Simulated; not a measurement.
# C: a line through a two-coordinate scan, part 2 of 2

How does the energy of C (P6_3/mmc, No. 194; 4 atoms in the cell) vary with amplitude of mode 4 (531 cm⁻¹), at equal normal strain along x, y and z = −1.67 %?

DFT LDA, scalar-relativistic, plane waves, PAW.

## 6. Point (−0.036 Å, −1.67 %)

A COD entry behind a cell of this session may itself be a prediction, so a difference from it is no test against experiment.

File input.yaml:

```yaml
crystal:
  lattice:
    - [2.441638543, 0.0, 0.0]
    - [-1.2208192715, 2.1145210051, 0.0]
    - [0.0, 0.0, 4.0668418696]
  atoms:
    - { symbol: C, position: [0.3188353643, 0.6666666667, 0.0628256308] }
    - { symbol: C, position: [0.6811646357, 0.3333333333, 0.5628256308] }
    - { symbol: C, position: [0.3478313024, 0.6666666667, 0.4371743692] }
    - { symbol: C, position: [0.6521686976, 0.3333333333, 0.9371743692] }
basis:
  ecutwfc: 520.0
kpoints:
  mp_grid: { grid: [12, 12, 6] }
hamiltonian:
  xc: lda
  pseudopotentials: { kind: paw, paw: { folder: soft_1 } }
scf:
  occupations: { method: gaussian, width: 0.05 }
output:
  forces: true
  stress: true
  eigenvalues: true
```

Started as:

```
> dft run input.yaml --threads 1 --pin off --max-ram 2048MiB --backend cpu --events-out ev --progress --plain --runs-dir out
```

What it wrote:

```text
Warning: <dir> the record states the generating functional pbe (its physics header spells it `PBE`), which answers neither for hamiltonian.xc's functional nor for the lda family's — results may be inconsistent (PPs are generated against a specific XC)
Warning: RAYON_NUM_THREADS=1 ignored (pool sized by the plan → 1); use --threads N
Engine: dft, aarch64-unknown-linux-gnu
Pseudopotentials: kind: paw
Pseudopotential: C, paw, valence charge 4, recommended cutoff 420 eV (normal), <dir>
Functional definition: SPW92
  exchange = slater_x
  correlation = pw_c
Crystal: 4 atoms, lattice volume = 20.997 Å³
Basis set: ecut = 520 eV, 573 PW (Γ)
Bands: 12, of which v1, the nominal top of the filled ones, is band 8 counted from 1 (7 counted from 0)
Symmetry: 4 space group operations
Space group: C2221 (ITA 20), of the structure as read, at distance tolerance 2.8e-5 Å
k-points: 172 of 864 (time reversal used)
Non-local potential: C, projectors of the file, l = 0: 2, l = 1: 2, l = 2: 1
PAW form: soft (Blöchl's): semilocal exchange-correlation on the pseudo side does not see the compensation charge
PAW frozen core: C, regenerated for the run's functional, and the local potential with it (the file was generated under x = pbe(κ = 0.804, μ = 0.2195149727645171), c = pbe(β = 0.06672455060314922))
PAW one-centre angular grid: C, 110 points (default); XC on 64 Gauss nodes
Initial density: superposition of atomic densities (chi_scale 0.1, normalization cell)
Initial wavefunctions: pseudopotential atomic-orbital guess
Functional: x = slater, c = lda
SCF iter   1: F=—  HF=-973.432587 eV  |F-HF|=—  |Δ(HF+E_count)|=         —  Δρ=1.59e-1  dr2=3.77e0  ethr=3.10e-3  ⟨swp⟩=5.6  Hψ=11633  notcnv=0
preconditioner: auto → none  [insulator: Δε(μ)=4.407 eV  Ē_g=17.965 eV  σ=0.050 eV  W_gap=1.00  n_scr=2 (ndim 8)  ℏωp=32.4 eV  f_vac=0.000  D(μ)=0.00/eV (n_scr^D=0)  ε∞_Penn≈4.3]
SCF iter   2: F=—  HF=-971.950265 eV  |F-HF|=—  |Δ(HF+E_count)|=    1.48e0  Δρ=5.93e-2  dr2=4.66e-1  ethr=3.10e-3  ⟨swp⟩=2.3  Hψ=5501  notcnv=0
SCF iter   3: F=—  HF=-971.773524 eV  |F-HF|=—  |Δ(HF+E_count)|=   1.77e-1  Δρ=5.94e-3  dr2=2.14e-3  ethr=2.91e-3  ⟨swp⟩=2.5  Hψ=4079  notcnv=0
SCF iter   4: F=—  HF=-971.773746 eV  |F-HF|=—  |Δ(HF+E_count)|=   2.23e-4  Δρ=1.25e-4  dr2=7.32e-7  ethr=1.34e-5  ⟨swp⟩=2.1  Hψ=2926  notcnv=0
SCF iter   5: F=—  HF=-971.773749 eV  |F-HF|=—  |Δ(HF+E_count)|=   3.15e-6  Δρ=3.62e-5  dr2=5.86e-8  ethr=6.25e-10  ⟨swp⟩=7.1  Hψ=11387  notcnv=0
SCF iter   6: F=-971.773749 eV  HF=-971.773749 eV  |F-HF|=1.68e-10  |Δ(HF+E_count)|=   8.25e-9  Δρ=2.78e-6  dr2=5.26e-10  ethr=3.67e-10  ⟨swp⟩=2.7  Hψ=6438  notcnv=0
SCF 1 converged in 6 iterations: F = -971.773749 eV  dr2 = 5.26e-10
SCF converged after 6 iterations
Free energy (F): -971.773749 eV
Harris-Foulkes:  -971.773749 eV  (|F-HF|=1.68e-10)
Internal energy: -971.773749 eV  (E = F + TS)
E sigma→0 (E₀):  -971.773749 eV
Fermi energy:    16.266413 eV
--- Per-component energies (eV) ---
  E_band       = 82.231022
  E_kinetic    = 369.952826
  E_local      = -214.022287  (includes V_loc(G=0)·N_el)
  E_nonlocal   = 97.314440
  E_hartree    = 51.179384
  E_xc         = -192.151598
  E_vxc        = -238.096825  (∫ρ·V_xc dr)
  E_paw        = -370.999800  (= ΣΔE_a)
  E_vpaw       = -35.275779  (= ΣTr[D̂ρ^β])
  E_aug_tail   = 0.000002  (compensation charges beyond the density's cutoff)
  E_ewald      = -713.298046
  E_core_change = 0.251330  (= ΣΔE_core)
  E_smearing   = -0.000000  (= −TS)
  E_closure    = 0.000000  (closes the sum)
  Σ components = -971.773749   (vs F -971.773749, Δ=0.00e0)
--- Forces (eV/Å), atoms counted from 1 ---
  atom   1  C      0.44903012     0.00695331     0.07096787
  atom   2  C     -0.44903012    -0.00695331     0.07096787
  atom   3  C     -0.44903012     0.00695331    -0.07096787
  atom   4  C      0.44903012    -0.00695331    -0.07096787
  max |Σ_I F_I| component: 1.11e-16 eV/Å
--- Stress (GPa, compression-positive) ---
       25.488314       0.000000       0.000000
        0.000000      25.957100       0.000000
        0.000000       0.000000      26.082671
  P = ⅓ Tr σ = 25.8427 GPa (258.427 kbar)
--- Band table (eV; the first three rows and the last of 172) ---
  k-point 0: bands = ["-7.8866", "-1.8067", "0.2381", "11.5507", "11.5599", "14.3224", "14.8138", "14.8441", "19.9357", "19.9439", "20.3254", "24.1579"]
  k-point 1: bands = ["-7.6894", "-3.1228", "1.8879", "11.7075", "11.7136", "13.0553", "14.4729", "14.4972", "20.3109", "20.3141", "21.0568", "24.0580"]
  k-point 2: bands = ["-7.0994", "-4.7778", "4.5253", "10.4057", "12.1628", "12.1693", "13.7022", "13.7152", "21.2065", "21.2137", "22.2286", "23.4845"]
  k-point 171: bands = ["-1.4639", "-1.4639", "3.7824", "3.7824", "6.1624", "6.1624", "9.8980", "9.8980", "22.4608", "22.4608", "25.0961", "25.0961"]
```

It took 6.2 s on 1 thread of Arm Neoverse V1, shared host; peak memory 0.32 GiB.

Energy on the map's scale: 116 meV.

## 7. Grid point (−0.024 Å, −1.67 %)

File input.yaml:

```yaml
crystal:
  lattice:
    - [2.441638543, 0.0, 0.0]
    - [-1.2208192715, 2.1145210051, 0.0]
    - [0.0, 0.0, 4.0668418696]
  atoms:
    - { symbol: C, position: [0.3236680206, 0.6666666667, 0.0628256308] }
    - { symbol: C, position: [0.6763319794, 0.3333333333, 0.5628256308] }
    - { symbol: C, position: [0.342998646, 0.6666666667, 0.4371743692] }
    - { symbol: C, position: [0.657001354, 0.3333333333, 0.9371743692] }
basis:
  ecutwfc: 520.0
kpoints:
  mp_grid: { grid: [12, 12, 6] }
hamiltonian:
  xc: lda
  pseudopotentials: { kind: paw, paw: { folder: soft_1 } }
scf:
  occupations: { method: gaussian, width: 0.05 }
output:
  forces: true
  stress: true
  eigenvalues: true
  write_density: true
  write_potential: true
  elf: true
  volumetric_format: npy
```

Started as:

```
> dft run input.yaml --threads 1 --pin off --max-ram 2048MiB --backend cpu --events-out ev --progress --plain --runs-dir out
```

What it wrote:

```text
[... 28 lines left out ...]
SCF 1 converged in 6 iterations: F = -971.791397 eV  dr2 = 3.52e-10
SCF converged after 6 iterations
Free energy (F): -971.791397 eV
Harris-Foulkes:  -971.791397 eV  (|F-HF|=1.18e-10)
Internal energy: -971.791397 eV  (E = F + TS)
E sigma→0 (E₀):  -971.791397 eV
Fermi energy:    16.276698 eV
--- Per-component energies (eV) ---
  E_band       = 82.194952
  E_kinetic    = 369.991132
  E_local      = -214.187538  (includes V_loc(G=0)·N_el)
  E_nonlocal   = 97.314025
  E_hartree    = 51.233575
  E_xc         = -192.159304
  E_vxc        = -238.106822  (∫ρ·V_xc dr)
  E_paw        = -371.006119  (= ΣΔE_a)
  E_vpaw       = -35.282850  (= ΣTr[D̂ρ^β])
  E_aug_tail   = 0.000002  (compensation charges beyond the density's cutoff)
  E_ewald      = -713.228499
  E_core_change = 0.251330  (= ΣΔE_core)
  E_smearing   = -0.000000  (= −TS)
  E_closure    = 0.000000  (closes the sum)
  Σ components = -971.791397   (vs F -971.791397, Δ=0.00e0)
--- Forces (eV/Å), atoms counted from 1 ---
  atom   1  C      0.29887446     0.00309502     0.06834299
  atom   2  C     -0.29887446    -0.00309502     0.06834299
  atom   3  C     -0.29887446     0.00309502    -0.06834299
  atom   4  C      0.29887446    -0.00309502    -0.06834299
  max |Σ_I F_I| component: 6.94e-18 eV/Å
--- Stress (GPa, compression-positive) ---
       25.648531       0.000000       0.000000
        0.000000      25.856844       0.000000
        0.000000       0.000000      26.182958
  P = ⅓ Tr σ = 25.8961 GPa (258.961 kbar)
--- Band table (eV; the first three rows and the last of 172) ---
  k-point 0: bands = ["-7.8872", "-1.8060", "0.2332", "11.5462", "11.5503", "14.3098", "14.8378", "14.8514", "19.9269", "19.9305", "20.3312", "24.1339"]
  k-point 1: bands = ["-7.6900", "-3.1234", "1.8842", "11.7033", "11.7060", "13.0448", "14.4914", "14.5022", "20.3047", "20.3061", "21.0586", "24.0347"]
  k-point 2: bands = ["-7.1000", "-4.7785", "4.5216", "10.4007", "12.1596", "12.1625", "13.7107", "13.7166", "21.2091", "21.2123", "22.2280", "23.4937"]
  k-point 171: bands = ["-1.4650", "-1.4650", "3.7827", "3.7827", "6.1633", "6.1633", "9.8847", "9.8847", "22.4910", "22.4910", "25.0936", "25.0936"]
```

Wall time 8.9 s (1 thread of Arm Neoverse V1, shared host); peak memory 0.32 GiB.

The maps below are laid out on this run's own conventional cell (a, b, c = 2.442, 4.229, 4.067 Å).

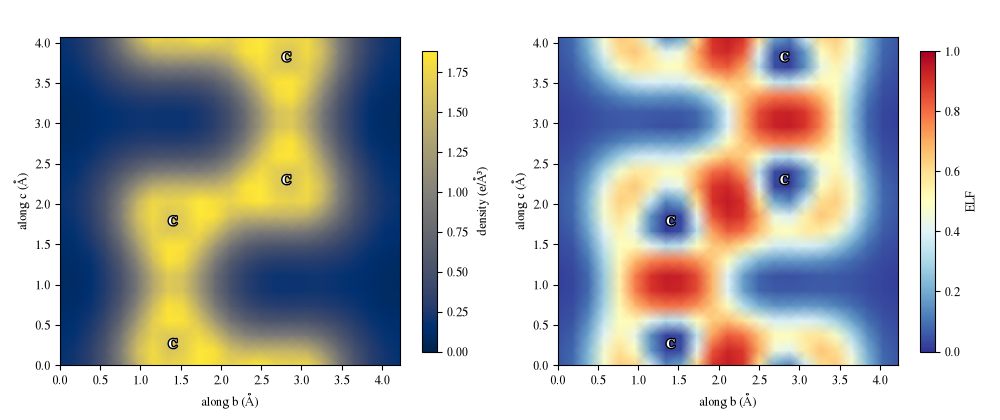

Density (left) and ELF (right) in a lattice plane of the grid's cell (edges 4.23 and 4.07 Å, at 0.010 of the third edge), which holds C. Only atoms in the plane are labelled. Both are smooth fields of the valence electrons: close to the nuclei they are not physical.

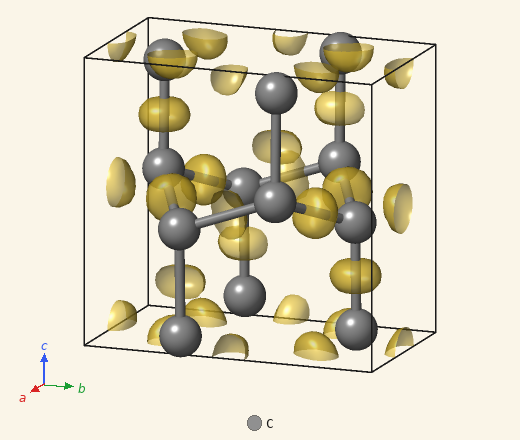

Surface of ELF = 0.85, drawn in one cell.

Maxima of ELF outside the ion cores: 0.94 on the C–C line, 0.8 Å from C.

Energy on the map's scale: 99 meV.

## 8. Point (−0.012 Å, −1.67 %)

File input.yaml:

```yaml
crystal:
  lattice:
    - [2.441638543, 0.0, 0.0]
    - [-1.2208192715, 2.1145210051, 0.0]
    - [0.0, 0.0, 4.0668418696]
  atoms:
    - { symbol: C, position: [0.328500677, 0.6666666667, 0.0628256308] }
    - { symbol: C, position: [0.671499323, 0.3333333333, 0.5628256308] }
    - { symbol: C, position: [0.3381659897, 0.6666666667, 0.4371743692] }
    - { symbol: C, position: [0.6618340103, 0.3333333333, 0.9371743692] }
basis:
  ecutwfc: 520.0
kpoints:
  mp_grid: { grid: [12, 12, 6] }
hamiltonian:
  xc: lda
  pseudopotentials: { kind: paw, paw: { folder: soft_1 } }
scf:
  occupations: { method: gaussian, width: 0.05 }
output:
  forces: true
  stress: true
  eigenvalues: true
```

Started as:

```
> dft run input.yaml --threads 1 --pin off --max-ram 2048MiB --backend cpu --events-out ev --progress --plain --runs-dir out
```

What it wrote:

```text
Warning: <dir> the record states the generating functional pbe (its physics header spells it `PBE`), which answers neither for hamiltonian.xc's functional nor for the lda family's — results may be inconsistent (PPs are generated against a specific XC)
Warning: RAYON_NUM_THREADS=1 ignored (pool sized by the plan → 1); use --threads N
[... 6 set-up lines as earlier in the session ...]
Crystal: 4 atoms, lattice volume = 20.997 Å³
Basis set: ecut = 520 eV, 573 PW (Γ)
Bands: 12, of which v1, the nominal top of the filled ones, is band 8 counted from 1 (7 counted from 0)
[... 2 set-up lines as earlier in the session ...]
k-points: 172 of 864 (time reversal used)
[... 7 set-up lines as earlier in the session ...]
SCF iter   1: F=—  HF=-973.465945 eV  |F-HF|=—  |Δ(HF+E_count)|=         —  Δρ=1.59e-1  dr2=3.78e0  ethr=3.10e-3  ⟨swp⟩=5.5  Hψ=11514  notcnv=0
preconditioner: auto → none  [insulator: Δε(μ)=4.420 eV  Ē_g=17.978 eV  σ=0.050 eV  W_gap=1.00  n_scr=2 (ndim 8)  ℏωp=32.4 eV  f_vac=0.000  D(μ)=0.00/eV (n_scr^D=0)  ε∞_Penn≈4.3]
SCF iter   2: F=—  HF=-971.979103 eV  |F-HF|=—  |Δ(HF+E_count)|=    1.49e0  Δρ=5.94e-2  dr2=4.67e-1  ethr=3.10e-3  ⟨swp⟩=2.3  Hψ=5501  notcnv=0
SCF iter   3: F=—  HF=-971.801759 eV  |F-HF|=—  |Δ(HF+E_count)|=   1.77e-1  Δρ=5.94e-3  dr2=2.14e-3  ethr=2.92e-3  ⟨swp⟩=2.5  Hψ=4078  notcnv=0
SCF iter   4: F=—  HF=-971.801968 eV  |F-HF|=—  |Δ(HF+E_count)|=   2.09e-4  Δρ=1.25e-4  dr2=7.23e-7  ethr=1.34e-5  ⟨swp⟩=2.1  Hψ=2958  notcnv=0
SCF iter   5: F=—  HF=-971.801971 eV  |F-HF|=—  |Δ(HF+E_count)|=   3.16e-6  Δρ=3.32e-5  dr2=5.03e-8  ethr=6.25e-10  ⟨swp⟩=7.2  Hψ=11373  notcnv=0
SCF iter   6: F=-971.801971 eV  HF=-971.801971 eV  |F-HF|=1.04e-10  |Δ(HF+E_count)|=   9.48e-9  Δρ=2.06e-6  dr2=3.24e-10  ethr=3.14e-10  ⟨swp⟩=2.6  Hψ=6367  notcnv=0
SCF 1 converged in 6 iterations: F = -971.801971 eV  dr2 = 3.24e-10
SCF converged after 6 iterations
Free energy (F): -971.801971 eV
Harris-Foulkes:  -971.801971 eV  (|F-HF|=1.04e-10)
Internal energy: -971.801971 eV  (E = F + TS)
E sigma→0 (E₀):  -971.801971 eV
Fermi energy:    16.282890 eV
--- Per-component energies (eV) ---
  E_band       = 82.173310
  E_kinetic    = 370.014213
  E_local      = -214.286990  (includes V_loc(G=0)·N_el)
  E_nonlocal   = 97.313793
  E_hartree    = 51.266189
  E_xc         = -192.163944
  E_vxc        = -238.112841  (∫ρ·V_xc dr)
  E_paw        = -371.009921  (= ΣΔE_a)
  E_vpaw       = -35.287106  (= ΣTr[D̂ρ^β])
  E_aug_tail   = 0.000002  (compensation charges beyond the density's cutoff)
  E_ewald      = -713.186643
  E_core_change = 0.251330  (= ΣΔE_core)
  E_smearing   = -0.000000  (= −TS)
  E_closure    = 0.000000  (closes the sum)
  Σ components = -971.801971   (vs F -971.801971, Δ=0.00e0)
--- Forces (eV/Å), atoms counted from 1 ---
  atom   1  C      0.14929063     0.00077343     0.06669695
  atom   2  C     -0.14929063    -0.00077343     0.06669695
  atom   3  C     -0.14929063     0.00077343    -0.06669695
  atom   4  C      0.14929063    -0.00077343    -0.06669695
  max |Σ_I F_I| component: 1.39e-17 eV/Å
--- Stress (GPa, compression-positive) ---
       25.744240       0.000000       0.000000
        0.000000      25.796328       0.000000
        0.000000       0.000000      26.245563
  P = ⅓ Tr σ = 25.9287 GPa (259.287 kbar)
--- Band table (eV; the first three rows and the last of 172) ---
  k-point 0: bands = ["-7.8876", "-1.8056", "0.2302", "11.5435", "11.5446", "14.3022", "14.8524", "14.8558", "19.9215", "19.9224", "20.3347", "24.1194"]
  k-point 1: bands = ["-7.6903", "-3.1237", "1.8820", "11.7007", "11.7014", "13.0384", "14.5025", "14.5053", "20.3010", "20.3014", "21.0597", "24.0206"]
  k-point 2: bands = ["-7.1004", "-4.7790", "4.5193", "10.3977", "12.1576", "12.1584", "13.7159", "13.7173", "21.2106", "21.2115", "22.2276", "23.4993"]
  k-point 171: bands = ["-1.4656", "-1.4656", "3.7830", "3.7830", "6.1639", "6.1639", "9.8767", "9.8767", "22.5092", "22.5092", "25.0921", "25.0921"]
```

Run time: 6.2 s. Hardware: 1 thread of Arm Neoverse V1, shared host; peak memory 0.32 GiB.

Energy on the map's scale: 88 meV.

## 9. Point (0.000 Å, −1.67 %)

File input.yaml:

```yaml
crystal:
  lattice:
    - [2.441638543, 0.0, 0.0]
    - [-1.2208192715, 2.1145210051, 0.0]
    - [0.0, 0.0, 4.0668418696]
  atoms:
    - { symbol: C, position: [0.3333333333, 0.6666666667, 0.0628256308] }
    - { symbol: C, position: [0.6666666667, 0.3333333333, 0.5628256308] }
    - { symbol: C, position: [0.3333333333, 0.6666666667, 0.4371743692] }
    - { symbol: C, position: [0.6666666667, 0.3333333333, 0.9371743692] }
basis:
  ecutwfc: 520.0
kpoints:
  mp_grid: { grid: [12, 12, 6] }
hamiltonian:
  xc: lda
  pseudopotentials: { kind: paw, paw: { folder: soft_1 } }
scf:
  occupations: { method: gaussian, width: 0.05 }
output:
  forces: true
  stress: true
  eigenvalues: true
```

Started as:

```
> dft run input.yaml --threads 1 --pin off --max-ram 2048MiB --backend cpu --events-out ev --progress --plain --runs-dir out
```

What it wrote:

```text
[... 28 lines left out ...]
SCF 1 converged in 6 iterations: F = -971.805494 eV  dr2 = 2.45e-10
SCF converged after 6 iterations
Free energy (F): -971.805494 eV
Harris-Foulkes:  -971.805494 eV  (|F-HF|=1.07e-10)
Internal energy: -971.805494 eV  (E = F + TS)
E sigma→0 (E₀):  -971.805494 eV
Fermi energy:    16.285246 eV
--- Per-component energies (eV) ---
  E_band       = 82.166079
  E_kinetic    = 370.021940
  E_local      = -214.320235  (includes V_loc(G=0)·N_el)
  E_nonlocal   = 97.313739
  E_hartree    = 51.277090
  E_xc         = -192.165494
  E_vxc        = -238.114851  (∫ρ·V_xc dr)
  E_paw        = -371.011197  (= ΣΔE_a)
  E_vpaw       = -35.288531  (= ΣTr[D̂ρ^β])
  E_aug_tail   = 0.000002  (compensation charges beyond the density's cutoff)
  E_ewald      = -713.172670
  E_core_change = 0.251330  (= ΣΔE_core)
  E_smearing   = -0.000000  (= −TS)
  E_closure    = -0.000000  (closes the sum)
  Σ components = -971.805494   (vs F -971.805494, Δ=0.00e0)
--- Forces (eV/Å), atoms counted from 1 ---
  atom   1  C      0.00000000    -0.00000000     0.06613791
  atom   2  C      0.00000000     0.00000000     0.06613791
  atom   3  C     -0.00000000    -0.00000000    -0.06613791
  atom   4  C      0.00000000     0.00000000    -0.06613791
  max |Σ_I F_I| component: 9.25e-18 eV/Å
--- Stress (GPa, compression-positive) ---
       25.776044       0.000000       0.000000
       -0.000000      25.776044       0.000000
        0.000000       0.000000      26.266757
  P = ⅓ Tr σ = 25.9396 GPa (259.396 kbar)
--- Band table (eV; the first three rows and the last of 76) ---
  k-point 0: bands = ["-7.8877", "-1.8054", "0.2293", "11.5426", "11.5426", "14.2996", "14.8572", "14.8572", "19.9197", "19.9197", "20.3359", "24.1145"]
  k-point 1: bands = ["-7.6905", "-3.1238", "1.8813", "11.6999", "11.6999", "13.0363", "14.5063", "14.5063", "20.2998", "20.2998", "21.0601", "24.0159"]
  k-point 2: bands = ["-7.1006", "-4.7792", "4.5185", "10.3967", "12.1570", "12.1570", "13.7176", "13.7176", "21.2112", "21.2112", "22.2275", "23.5011"]
  k-point 75: bands = ["0.9900", "0.9900", "1.8045", "1.8045", "4.4838", "4.4838", "10.2231", "10.2231", "22.8657", "22.8657", "23.9172", "23.9172"]
```

Run time: 1.6 s. Hardware: 1 thread of Arm Neoverse V1, shared host; peak memory 0.27 GiB.

On the map this point reads 85 meV.

## 10. What came out

This closing draws on all 2 parts.

```
amplitude of mode 4 (531 cm⁻¹), largest displacement in the unstrained cell (Å)  step  energy (meV)  slope (meV per Å)  pressure (GPa)  band gap on the k-mesh (eV)  largest force on an atom (eV/Å)
                                                                         −0.060     3           173              −2958           25.68                        2.826                             0.76
                                                                         −0.048     4           141              −2360           25.77                        2.837                             0.60
                                                                         −0.036     6           116              −1766           25.84                        2.845                             0.46
                                                                         −0.024     7            99              −1176           25.90                        2.851                             0.31
                                                                         −0.012     8            88               −587           25.93                        2.855                             0.16
                                                                          0.000     9            85                  0           25.94                        2.856                             0.07
                                                                          0.012     –            88                587           25.93                        2.855                             0.16
                                                                          0.024     –            99               1176           25.90                        2.851                             0.31
                                                                          0.036     –           116               1766           25.84                        2.845                             0.46
                                                                          0.048     –           141               2360           25.77                        2.837                             0.60
                                                                          0.060     –           173               2958           25.68                        2.826                             0.76
```

Energies count from the relaxed high-symmetry cell. Rows without a step come from runs not printed here or follow by symmetry. Slopes come from the forces (and the stress, where the cell changes), not from differences of energies.

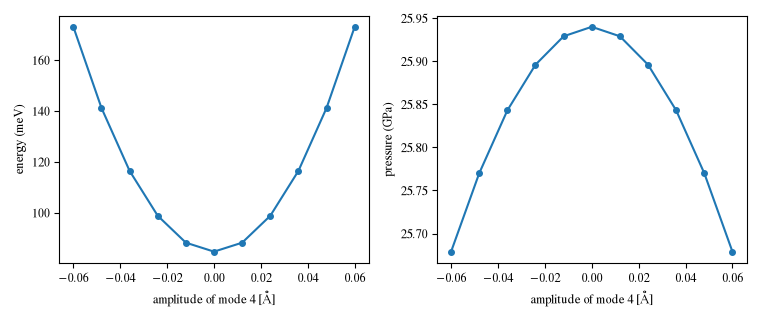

Energy and pressure along the line.

| run | outcome |
| --- | --- |
| step 5, run with symmetry.detect false, occupations.method tetrahedron, dr2_threshold 1.0e-11, ecutwfc left out, width left out (against step 4) | +2.3 meV/atom |

In words: The lowest point of the line is at 0.000 Å, 85 meV from the zero. A fit to energies and slopes at the lowest point and its two neighbours puts the minimum at 0.0000 Å, with a curvature of about 49000 meV per Å². The highest point computed, at −0.060 Å, lies 88 meV above the lowest. This is one cut through a surface in two coordinates; the map's lowest point lies off it. With the other coordinates free, the energies away from the reference would be the same or lower.

The gaps are Kohn-Sham values of a semilocal functional, not quasiparticle or optical gaps. Such gaps usually fall short of the measured ones.
